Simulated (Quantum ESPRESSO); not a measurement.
# The crystal structure of CrBrO

CrBrO in the orthorhombic space group Pmmn; a = 3.311 Å, b = 3.885 Å and c = 9.151 Å. Cell and atoms were relaxed with PBE in Quantum ESPRESSO.

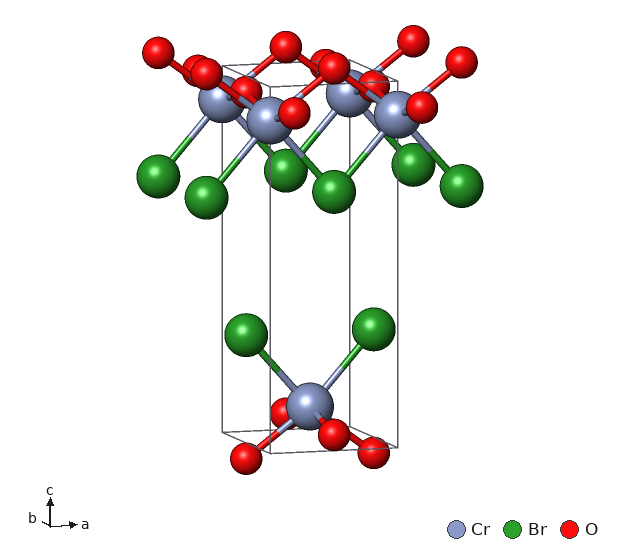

Thin lines mark the conventional cell. Atoms beyond the cell are drawn where they complete the neighbours of those inside.

## Questions

1. How many Br or O atoms surround each Cr, and how far away?
2. And seen from Br: to which atoms is it bound?

## Answers

1. Four O and two Br, four at 1.99–2.06 Å and two at 2.49 Å.
2. To two Cr.

Cost of the run (Quantum ESPRESSO's pw.x, cell relaxation, PBE, spin-polarised, CrBrO, 6 atoms, k-mesh 6×6×4, cutoff 612.3 eV): 17 min of wall time on 4 MPI ranks of Arm Neoverse V2, shared host.

[This study's Quantum ESPRESSO runs used version 7.5.]
